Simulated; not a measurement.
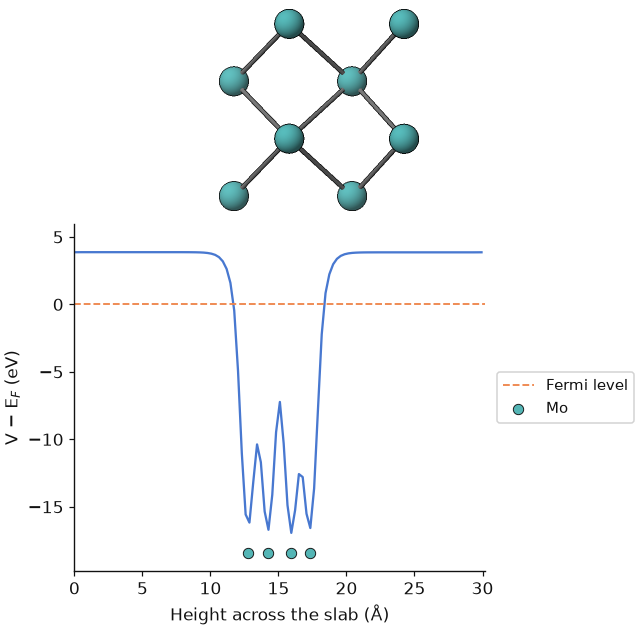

Plane-averaged electrostatic potential energy of an electron across the slab; circles at the bottom mark the heights of the atoms. The structure is drawn too.

Structure: Mo (slab), 4 atoms in the cell.

DFT PBE, scalar-relativistic, plane waves, PAW, no spin polarisation, 11×11×1 k mesh, 420 eV cutoff, Gaussian smearing of 0.1 eV.

What is the work function?

The work function is 3.85 eV, the same on both faces. The two vacuum levels agree, so the slab has no net dipole along its normal.

How thick are slab and vacuum?

The outermost atoms are 4.6 Å apart, which leaves 25.6 Å of vacuum in a cell 30.2 Å high.

The atoms aren't at rest in this cell (largest force 0.7 eV/Å), so the relaxed material can differ.

Time and hardware: the PBE single point behind this (4 atoms in its input) took 13 s of wall time on 4 threads of Arm Neoverse V1, with a peak memory of 0.8 GiB. The host was shared, so the time is rough. The program was a development build.
